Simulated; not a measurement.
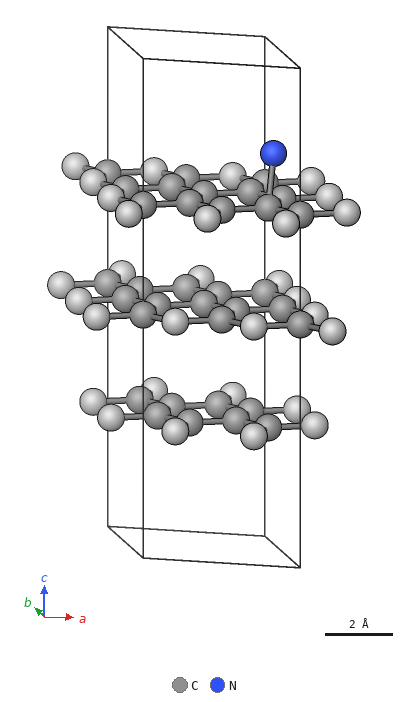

Figure 1. The starting structure (ball-and-stick view of the cell of the calculation, with the vacuum cut short, seen slightly off an axis; neighbours outside the cell are drawn fainter). An atom can appear more than once, as a periodic image.

# Run report: C₂₄N, geometry relaxation (part 1 of 4)

The run: geometry relaxation of C₂₄N (slab, 25 atoms in the cell). Method and program: DFT PBE+D3(BJ), scalar-relativistic, plane waves, PAW, spin-polarised.

The structure derives from an entry of the Crystallography Open Database. The input holds or restrains some coordinates. Forces given for the steps count only the free coordinates. It belongs to a series of runs on one base structure; here: N at the far end of a hop. Figures and captions count atoms from 1; the log counts them from 0 in places.

**The input**
```yaml
crystal:
  lattice:
    - [4.9300990165, 0.0, 0.0]
    - [-2.4650495082, 4.2695909914, 0.0]
    - [0.0, 0.0, 25.69871234]
  atoms:
    - { symbol: C, position: [0.8333333333, 0.6666666667, 0.3307558716] }
    - { symbol: C, position: [0.8333333333, 0.1666666667, 0.3307558716] }
    - { symbol: C, position: [0.3333333333, 0.6666666667, 0.3307558716] }
    - { symbol: C, position: [0.3333333333, 0.1666666667, 0.3307558716] }
    - { symbol: C, position: [0.6666666667, 0.3333333333, 0.330818521] }
    - { symbol: C, position: [0.6666666667, 0.8333333333, 0.330818521] }
    - { symbol: C, position: [0.1666666667, 0.3333333333, 0.330818521] }
    - { symbol: C, position: [0.1666666667, 0.8333333333, 0.330818521] }
    - { symbol: C, position: [0.1666666667, 0.8333333333, 0.4610562199] }
    - { symbol: C, position: [0.1666666667, 0.3333333333, 0.4610562199] }
    - { symbol: C, position: [0.6666666667, 0.8333333333, 0.4610562199] }
    - { symbol: C, position: [0.6666666667, 0.3333333333, 0.4610562199] }
    - { symbol: C, position: [0.0, 0.5, 0.4611188691] }
    - { symbol: C, position: [0.0, 0.0, 0.4611188691] }
    - { symbol: C, position: [0.5, 0.5, 0.4611188691] }
    - { symbol: C, position: [0.5, 0.0, 0.4611188691] }
    - { symbol: C, position: [0.5, 0.0, 0.5913565681] }
    - { symbol: C, position: [0.5, 0.5, 0.5913565681] }
    - { symbol: C, position: [0.0, 0.0, 0.5913565681] }
    - { symbol: C, position: [0.0, 0.5, 0.5913565681] }
    - { symbol: C, position: [0.3333333333, 0.6666666667, 0.5914192174] }
    - { symbol: C, position: [0.3333333333, 0.1666666667, 0.5914192174] }
    - { symbol: C, position: [0.8333333333, 0.6666666667, 0.5914192174] }
    - { symbol: C, position: [0.8333333333, 0.1666666667, 0.5914192174] }
    - { symbol: "N", position: [0.8999041079, 0.3127818823, 0.6510217794], spin: 3.0 }
basis:
  ecutwfc: 420
kpoints:
  mp_grid: { grid: [6, 6, 1] }
hamiltonian:
  xc: pbe
  dispersion: d3bj
scf:
  occupations: { method: gaussian, width: 0.05 }
output:
  forces: true
  eigenvalues: true
  populations: true
magnetization:
  spin_polarized: true
relax:
  adjacent_minimum: "off"
  f_tol: 0.02
  max_steps: 70
  constraints: [{ sites: [0, 1, 2, 3, 4, 5, 6, 7] }]
efield:
  axis: 3
  dipole_correction: true
  ramp_width: 0.04
```

Run as:
```bash
dft run input.yaml --threads 4 --pin off --max-ram 10240MiB --backend cpu --events-out ev --progress --plain --runs-dir out
```

**What the program printed**
```
Engine: dft, aarch64-unknown-linux-gnu
Pseudopotentials: kind: paw
Pseudopotential: C, paw, valence charge 4, recommended cutoff 420 eV (normal), C.paw
Pseudopotential: N, paw, valence charge 5, recommended cutoff 420 eV (normal), N.paw
Functional definition: PBE
  parameter kappa = 0.804
  parameter beta = 0.06672455060314922
  exchange = pbe_x(kappa = kappa, mu = beta*pi^2/3)
  correlation = pbe_c(beta = beta)
Crystal: 25 atoms, lattice volume = 540.945 Å³
Basis set: ecut = 420 eV, 10543 PW (Γ), exchange–correlation on 72×72×360 points (8 copies of the dense FFT grid, shifted against one another)
Bands: 77, of which v1, the nominal top of the filled ones, is band 51 counted from 1 (50 counted from 0)
Symmetry: 1 space group operations
k-points: 20 of 36 (time reversal used)
Non-local potential: C, projectors of the file, l = 0: 2, l = 1: 2, l = 2: 1
Non-local potential: N, projectors of the file, l = 0: 2, l = 1: 2, l = 2: 1
PAW form: soft (Blöchl's): semilocal exchange-correlation on the pseudo side does not see the compensation charge
PAW one-centre angular grid: C, 110 points (default); XC on 64 Gauss nodes
PAW one-centre angular grid: N, 110 points (default); XC on 64 Gauss nodes
Starting moments: Σ|m| = 3 μB on 1 of 25 sites
Initial wavefunctions: pseudopotential atomic-orbital guess
Functional: x = pbe(κ = 0.804, μ = 0.2195149727645171), c = pbe(β = 0.06672455060314922)
SCF iter   1: F=—  HF=-6415.511619 eV  |F-HF|=—  |Δ(HF+E_count)|=         —  Δρ=4.45e-2 (↑4.45e-2 ↓4.26e-2)  dr2=3.38e1  dr2_m=1.08e0  M=1.473 μB ∫|m|=1.908 μB  β_m=0.30  ethr=3.10e-3  p=0.000 e·Å  D=1.21e-7 V/Å  ΔV_dip=-0.00 eV  dr2_dipole=3.72e-1  V_vac-E_F(+/−)=7.81/7.81 eV  ⟨swp⟩=9.2  Hψ=17249  notcnv=0  defer=294
efield: sawtooth ramp at fractional position 0.9709 (placed from the atoms, in the widest stretch of the axis that holds none; the zero of the levels goes with the place), width 0.0400; the density the first Hamiltonian is built on has a dipole p = 0.000 e·Å; the dipole correction subtracts the counter field D = 1.21e-7 V/Å, which shifts the + side's vacuum level by -0.00 eV against the − side's; the planar-averaged density in the ramp window peaks in size at 2.4e-7 e/Å³
preconditioner: auto → LDOS  [metal: Δε(μ)=0.021 eV  Ē_g=16.072 eV  σ=0.050 eV  W_gap=0.23  n_scr=82 (ndim 8)  ℏωp=16.0 eV  f_vac=0.568  D(μ)=2.05/eV (n_scr^D=6)]
spin=Collinear: LDOS preconditioning applied to the charge; magnetization (m = ρ↑ − ρ↓) channel mixes plain (no charge-response kernel on spin).
SCF iter   2: F=—  HF=-6407.610059 eV  |F-HF|=—  |Δ(HF+E_count)|=    7.90e0  Δρ=2.89e-2 (↑2.89e-2 ↓2.77e-2)  dr2=1.22e1  dr2_m=7.33e-1  M=1.331 μB ∫|m|=1.777 μB  β_m=0.30  ethr=3.10e-3  p=-0.030 e·Å  D=-1.00e-2 V/Å  ΔV_dip=0.26 eV  dr2_dipole=3.13e-2  V_vac-E_F(+/−)=6.93/6.67 eV  ⟨swp⟩=2.4  Hψ=5811  notcnv=0  defer=807  κ⁻¹=1.0e0(r=1)
SCF iter   3: F=—  HF=-6404.128912 eV  |F-HF|=—  |Δ(HF+E_count)|=    3.48e0  Δρ=1.38e-2 (↑1.38e-2 ↓1.27e-2)  dr2=1.62e0  dr2_m=5.24e-1  M=1.122 μB ∫|m|=1.584 μB  β_m=0.30  ethr=3.10e-3  p=-0.303 e·Å  D=-1.01e-1 V/Å  ΔV_dip=2.61 eV  dr2_dipole=1.27e-1  V_vac-E_F(+/−)=6.15/3.54 eV  ⟨swp⟩=3.1  Hψ=6195  notcnv=0  defer=818  κ⁻¹=2.2e-1(r=2)
SCF iter   4: F=—  HF=-6403.965973 eV  |F-HF|=—  |Δ(HF+E_count)|=   1.63e-1  Δρ=9.50e-3 (↑9.50e-3 ↓9.14e-3)  dr2=2.98e-1  dr2_m=3.43e-1  M=1.070 μB ∫|m|=1.476 μB  β_m=0.30  ethr=1.60e-3  p=-0.209 e·Å  D=-7.00e-2 V/Å  ΔV_dip=1.80 eV  dr2_dipole=3.74e-3  V_vac-E_F(+/−)=5.92/4.12 eV  ⟨swp⟩=2.5  Hψ=4879  notcnv=0  defer=823  κ⁻¹=2.2e-2(r=3)
SCF iter   5: F=—  HF=-6404.106343 eV  |F-HF|=—  |Δ(HF+E_count)|=   1.40e-1  Δρ=7.09e-3 (↑7.09e-3 ↓7.08e-3)  dr2=1.78e-1  dr2_m=2.28e-1  M=1.010 μB ∫|m|=1.397 μB  β_m=0.30  ethr=2.95e-4  p=-0.146 e·Å  D=-4.90e-2 V/Å  ΔV_dip=1.26 eV  dr2_dipole=3.44e-2  V_vac-E_F(+/−)=5.80/4.54 eV  ⟨swp⟩=2.8  Hψ=4662  notcnv=0  defer=818  κ⁻¹=1.9e-3(r=4)
SCF iter   6: F=—  HF=-6404.179695 eV  |F-HF|=—  |Δ(HF+E_count)|=   7.34e-2  Δρ=5.57e-3 (↑5.46e-3 ↓5.57e-3)  dr2=1.08e-1  dr2_m=1.41e-1  M=1.017 μB ∫|m|=1.353 μB  β_m=0.30  ethr=1.76e-4  p=-0.206 e·Å  D=-6.88e-2 V/Å  ΔV_dip=1.77 eV  dr2_dipole=1.39e-2  V_vac-E_F(+/−)=5.82/4.05 eV  ⟨swp⟩=2.5  Hψ=4445  notcnv=0  defer=817  κ⁻¹=1.8e-3(r=5)
SCF iter   7: F=—  HF=-6404.221976 eV  |F-HF|=—  |Δ(HF+E_count)|=   4.23e-2  Δρ=4.14e-3 (↑4.10e-3 ↓4.14e-3)  dr2=1.57e-2  dr2_m=8.33e-2  M=1.065 μB ∫|m|=1.348 μB  β_m=0.30  ethr=1.07e-4  p=-0.183 e·Å  D=-6.12e-2 V/Å  ΔV_dip=1.57 eV  dr2_dipole=5.22e-3  V_vac-E_F(+/−)=5.83/4.25 eV  ⟨swp⟩=2.2  Hψ=3511  notcnv=0  defer=823  κ⁻¹=6.8e-5(r=6)
SCF iter   8: F=—  HF=-6404.254388 eV  |F-HF|=—  |Δ(HF+E_count)|=   3.24e-2  Δρ=3.77e-3 (↑3.26e-3 ↓3.77e-3)  dr2=6.45e-2  dr2_m=6.01e-2  M=0.996 μB ∫|m|=1.283 μB  β_m=1.20  ethr=1.55e-5  p=-0.166 e·Å  D=-5.57e-2 V/Å  ΔV_dip=1.43 eV  dr2_dipole=2.85e-2  V_vac-E_F(+/−)=5.78/4.35 eV  ⟨swp⟩=2.2  Hψ=4106  notcnv=0  defer=819
Mixer restart at iter 8: flushing history
spin-set hold released at iteration 8 (site moments contracting): the magnetisation degrees of freedom join the quasi-Newton model from the next iteration; the mixer history was flushed
SCF iter   9: F=—  HF=-6404.290945 eV  |F-HF|=—  |Δ(HF+E_count)|=   3.66e-2  Δρ=1.62e-3 (↑6.27e-4 ↓1.62e-3)  dr2=1.21e-1  dr2_m=3.76e-3  M=0.951 μB ∫|m|=1.170 μB  β_m=0.36  ethr=1.55e-5  p=-0.178 e·Å  D=-5.95e-2 V/Å  ΔV_dip=1.53 eV  dr2_dipole=4.75e-2  V_vac-E_F(+/−)=5.84/4.31 eV  ⟨swp⟩=2.8  Hψ=4721  notcnv=0  defer=819
density mixer auto → msr1: a metal under ldos (density of states about μ 0.29 of a free-electron gas's, 82 screened modes)
SCF iter  10: F=—  HF=-6404.293480 eV  |F-HF|=—  |Δ(HF+E_count)|=   2.53e-3  Δρ=1.37e-3 (↑6.78e-4 ↓1.37e-3)  dr2=6.31e-2  dr2_m=3.85e-3  M=0.975 μB ∫|m|=1.183 μB  β_m=0.68  ethr=1.55e-5  p=-0.182 e·Å  D=-6.08e-2 V/Å  ΔV_dip=1.56 eV  dr2_dipole=2.50e-2  V_vac-E_F(+/−)=5.86/4.30 eV  ⟨swp⟩=1.0  Hψ=2936  notcnv=0  defer=821
SCF iter  11: F=—  HF=-6404.296913 eV  |F-HF|=—  |Δ(HF+E_count)|=   3.43e-3  Δρ=3.55e-4 (↑3.16e-4 ↓3.55e-4)  dr2=5.53e-3  dr2_m=1.78e-4  M=1.022 μB ∫|m|=1.180 μB  β_m=0.82  ethr=1.55e-5  p=-0.196 e·Å  D=-6.55e-2 V/Å  ΔV_dip=1.68 eV  dr2_dipole=1.17e-3  V_vac-E_F(+/−)=5.95/4.26 eV  ⟨swp⟩=2.2  Hψ=4612  notcnv=0  defer=817
SCF iter  12: F=—  HF=-6404.297003 eV  |F-HF|=—  |Δ(HF+E_count)|=   8.99e-5  Δρ=1.42e-4 (↑1.19e-4 ↓1.42e-4)  dr2=3.74e-4  dr2_m=4.32e-5  M=1.020 μB ∫|m|=1.177 μB  β_m=0.80  ethr=5.47e-6  p=-0.195 e·Å  D=-6.53e-2 V/Å  ΔV_dip=1.68 eV  dr2_dipole=1.08e-4  V_vac-E_F(+/−)=5.95/4.27 eV  ⟨swp⟩=1.7  Hψ=3019  notcnv=0  defer=816
SCF iter  13: F=—  HF=-6404.297120 eV  |F-HF|=—  |Δ(HF+E_count)|=   1.17e-4  Δρ=1.10e-4 (↑5.39e-5 ↓1.10e-4)  dr2=1.10e-4  dr2_m=1.25e-5  M=1.018 μB ∫|m|=1.176 μB  β_m=0.74  ethr=3.70e-7  p=-0.195 e·Å  D=-6.51e-2 V/Å  ΔV_dip=1.67 eV  dr2_dipole=1.01e-5  V_vac-E_F(+/−)=5.95/4.28 eV  ⟨swp⟩=2.0  Hψ=4372  notcnv=0  defer=816
SCF iter  14: F=—  HF=-6404.297128 eV  |F-HF|=—  |Δ(HF+E_count)|=   8.12e-6  Δρ=3.77e-5 (↑2.90e-5 ↓3.77e-5)  dr2=1.48e-5  dr2_m=4.23e-6  M=1.019 μB ∫|m|=1.176 μB  β_m=0.79  ethr=1.09e-7  p=-0.195 e·Å  D=-6.52e-2 V/Å  ΔV_dip=1.68 eV  dr2_dipole=2.58e-6  V_vac-E_F(+/−)=5.95/4.28 eV  ⟨swp⟩=2.0  Hψ=4107  notcnv=0  defer=816
SCF iter  15: F=—  HF=-6404.297139 eV  |F-HF|=—  |Δ(HF+E_count)|=   1.07e-5  Δρ=2.41e-5 (↑1.83e-5 ↓2.41e-5)  dr2=6.33e-6  dr2_m=1.13e-6  M=1.019 μB ∫|m|=1.177 μB  β_m=0.67  ethr=9.90e-9  p=-0.195 e·Å  D=-6.52e-2 V/Å  ΔV_dip=1.67 eV  dr2_dipole=1.59e-7  V_vac-E_F(+/−)=5.95/4.28 eV  ⟨swp⟩=35.5  Hψ=31363  notcnv=0
SCF iter  16: F=—  HF=-6404.297140 eV  |F-HF|=—  |Δ(HF+E_count)|=   1.63e-6  Δρ=1.16e-5 (↑8.35e-6 ↓1.16e-5)  dr2=7.77e-7  dr2_m=4.42e-7  M=1.019 μB ∫|m|=1.177 μB  β_m=0.81  ethr=6.26e-9  p=-0.195 e·Å  D=-6.51e-2 V/Å  ΔV_dip=1.67 eV  dr2_dipole=2.48e-7  V_vac-E_F(+/−)=5.95/4.28 eV  ⟨swp⟩=11.4  Hψ=13057  notcnv=0
SCF iter  17: F=-6404.297142 eV  HF=-6404.297141 eV  |F-HF|=6.62e-8  |Δ(HF+E_count)|=   1.24e-6  Δρ=6.56e-6 (↑4.04e-6 ↓6.56e-6)  dr2=1.78e-7  dr2_m=1.11e-7  M=1.019 μB ∫|m|=1.178 μB  ethr=7.69e-10  p=-0.195 e·Å  D=-6.52e-2 V/Å  ΔV_dip=1.67 eV  dr2_dipole=1.48e-8  V_vac-E_F(+/−)=5.95/4.28 eV  ⟨swp⟩=8.5  Hψ=11876  notcnv=0
SCF 1 converged in 17 iterations: F = -6404.297142 eV  dr2 = 1.78e-7
  greatest PAW one-centre occupation: 0.853 electrons in one spin orbital (limit 2), on the N atom at site 24 (counted from 0), in its partial waves of l = 0
relax step   1: F+E_penalty+E_count = -6404.29714151 eV  Δ(F+E_penalty+E_count) = +0.000e0 eV  max|allowed force component| = 2.339e0 eV/Å  Δτ_max = 0.0000 Å  (17 SCF iters, dr2 threshold 1.00e-5 eV, accepted)
Initial density: handed on by an earlier stage of this run
Starting moments: Σ|m| = 3 μB on 1 of 25 sites; this step starts from the density that it was given
Initial wavefunctions: those handed on with the density
iter 1 solved again at ethr=6.06e-4 eV; its pass at ethr=3.10e-3 eV (dr2=6.12e-1 eV) is discarded
```

The PBE+D3(BJ) relaxation behind this (25 atoms in its input) took 6.4 min (wall time) on 4 threads of Arm Neoverse V2, with a peak memory of 2 GiB. The host was shared, so the time is rough. The program was a development build.
